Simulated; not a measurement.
# Ba6Ti5SiO18: the cost of one run

Program: an electronic-structure code. Level of theory: DFT PBE, scalar-relativistic, plane waves, PAW. These are calculated values, not measurements.

3 further runs of the same task are left out: 3 set aside as unsound or not needed.

## (1) The system as given

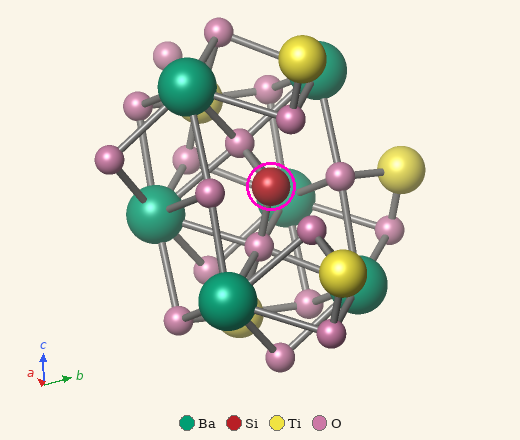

Start, viewed from a free direction; barium teal, silicon red, titanium yellow, oxygen pink. Each atom of the cell is drawn once, at one copy chosen for all pictures, so bonds across the cell's faces may be missing. Ringed: Si7.

Structure file:

```xyz
30
Lattice="-3.9725 0.0000 -5.8308 3.9725 0.0000 -5.8308 0.0000 -8.6713 -2.9154" Properties=species:S:1:pos:R:3 pbc="T T T"
Ba    0.0000   -5.7809   -5.7825
Ba    0.0000   -2.8904   -2.8671
Ba    0.0000   -5.7809  -11.6133
Ba    0.0000    0.0000  -11.6133
Ba    0.0000   -2.8904   -8.6979
Ba    0.0000    0.0000   -5.7825
Si    1.9863   -5.7809   -8.6035
Ti    1.9863   -2.8904   -5.6882
Ti   -1.9863   -5.7809   -8.6035
Ti   -1.9863   -8.6713  -11.5189
Ti   -1.9863   -2.8904   -5.6882
Ti    1.9863   -8.6713  -11.5189
O     1.9863   -4.3842   -7.3960
O     1.9863   -1.4937   -4.4806
O    -1.9863   -4.3842   -7.3960
O    -1.9863   -7.2746  -10.3114
O    -1.9863   -1.4937   -4.4806
O     1.9863   -7.2746  -10.3114
O     1.9863   -7.1776   -7.3960
O     1.9863   -4.2872   -4.4806
O    -1.9863   -7.1776   -7.3960
O    -1.9863   -1.3967   -7.3960
O    -1.9863   -4.2872   -4.4806
O     1.9863   -1.3967   -7.3960
O     0.0000   -5.7809   -8.8391
O     0.0000   -2.8904   -5.9237
O     0.0000   -5.7809   -3.0084
O     0.0000    0.0000   -3.0084
O     0.0000   -2.8904  -11.7545
O     0.0000    0.0000   -8.8391
```

The host was relaxed before at PBE: a = 3.973 Å, b = 5.781 Å, c = 5.831 Å, α = 90.00°, β = 90.00°, γ = 90.00° (conventional cell), 13.390 Å³/atom.

Places, in fractions of the supercell: Si in place of Ti at (0.321, 0.821, 0.667). The start keeps the symmetry of the ideal site.

Earlier runs gave the host's free energy in this supercell, -60957.791 eV, its gap, 2.39 eV.

## (2) Charge 0, atoms relaxed

File input.yaml:

```yaml
crystal:
  lattice:
    - [-3.9725047499, 0.0, -5.8307719712]
    - [3.9725047499, 0.0, -5.8307719712]
    - [0.0, -8.671333661, -2.9153859856]
  atoms:
    - { symbol: Ba, position: [0.3291957536, 0.3291957536, 0.6666666667] }
    - { symbol: Ba, position: [0.162529087, 0.162529087, 0.3333333333] }
    - { symbol: Ba, position: [0.8291957536, 0.8291957536, 0.6666666667] }
    - { symbol: Ba, position: [0.9958624203, 0.9958624203, 0.0] }
    - { symbol: Ba, position: [0.662529087, 0.662529087, 0.3333333333] }
    - { symbol: Ba, position: [0.4958624203, 0.4958624203, 0.0] }
    - { symbol: Si, position: [0.3211042789, 0.8211042789, 0.6666666667] }
    - { symbol: Ti, position: [0.1544376122, 0.6544376122, 0.3333333333] }
    - { symbol: Ti, position: [0.8211042789, 0.3211042789, 0.6666666667] }
    - { symbol: Ti, position: [0.9877709455, 0.4877709455, 1.0] }
    - { symbol: Ti, position: [0.6544376122, 0.1544376122, 0.3333333333] }
    - { symbol: Ti, position: [0.4877709455, 0.9877709455, 1.0] }
    - { symbol: O, position: [0.2578244473, 0.7578244473, 0.5055917792] }
    - { symbol: O, position: [0.0911577807, 0.5911577807, 0.1722584459] }
    - { symbol: O, position: [0.7578244473, 0.2578244473, 0.5055917792] }
    - { symbol: O, position: [0.924491114, 0.424491114, 0.8389251125] }
    - { symbol: O, position: [0.5911577807, 0.0911577807, 0.1722584459] }
    - { symbol: O, position: [0.424491114, 0.924491114, 0.8389251125] }
    - { symbol: O, position: [0.1772870036, 0.6772870036, 0.8277415541] }
    - { symbol: O, position: [0.0106203369, 0.5106203369, 0.4944082208] }
    - { symbol: O, position: [0.6772870036, 0.1772870036, 0.8277415541] }
    - { symbol: O, position: [0.8439536703, 0.3439536703, 0.1610748875] }
    - { symbol: O, position: [0.5106203369, 0.0106203369, 0.4944082208] }
    - { symbol: O, position: [0.3439536703, 0.8439536703, 0.1610748875] }
    - { symbol: O, position: [0.5913051832, 0.5913051832, 0.6666666667] }
    - { symbol: O, position: [0.4246385166, 0.4246385166, 0.3333333333] }
    - { symbol: O, position: [0.0913051832, 0.0913051832, 0.6666666667] }
    - { symbol: O, position: [0.2579718499, 0.2579718499, 0.0] }
    - { symbol: O, position: [0.9246385166, 0.9246385166, 0.3333333333] }
    - { symbol: O, position: [0.7579718499, 0.7579718499, 0.0] }
  host:
    lattice:
      - [3.9725047499, 0.0, 0.0]
      - [0.0, 2.8904445537, 2.9153859856]
      - [0.0, -2.8904445537, 2.9153859856]
    atoms:
      - { symbol: Ba, position: [0.0, 0.0082751594, 0.0082751594] }
      - { symbol: Ti, position: [0.5, 0.5244581089, 0.5244581089] }
      - { symbol: O, position: [0.5, 0.9731675469, 0.4899428846] }
      - { symbol: O, position: [0.5, 0.4899428846, 0.9731675469] }
      - { symbol: O, position: [0.0, 0.4840563002, 0.4840563002] }
basis:
  ecutwfc: 420
  xc_grid: 2
kpoints:
  mp_grid: { grid: [2, 2, 2], shift: [0.5, 0.5, 0.5] }
hamiltonian:
  xc: pbe
scf:
  occupations: { method: gaussian, width: 0.02 }
output:
  forces: true
  stress: false
  eigenvalues: true
  charged_corrections: { defect_position: [0.32110428, 0.82110428, 0.66666667] }
  write_density: true
  write_potential: true
  elf: true
  volumetric_format: npy
relax:
  adjacent_minimum: "off"
  f_tol: 0.03
  max_steps: 40
```

The run is started by

```
$ dft run input.yaml --threads 8 --pin off --max-ram 16384MiB --backend cpu --events-out ev --progress --plain --runs-dir out
```

What time and memory should one allow on 8 threads of Intel Xeon Platinum 8259CL at 2.50GHz (Skylake/Cascade Lake), shared host?

About 40 s, with a peak of 1.3 GiB.
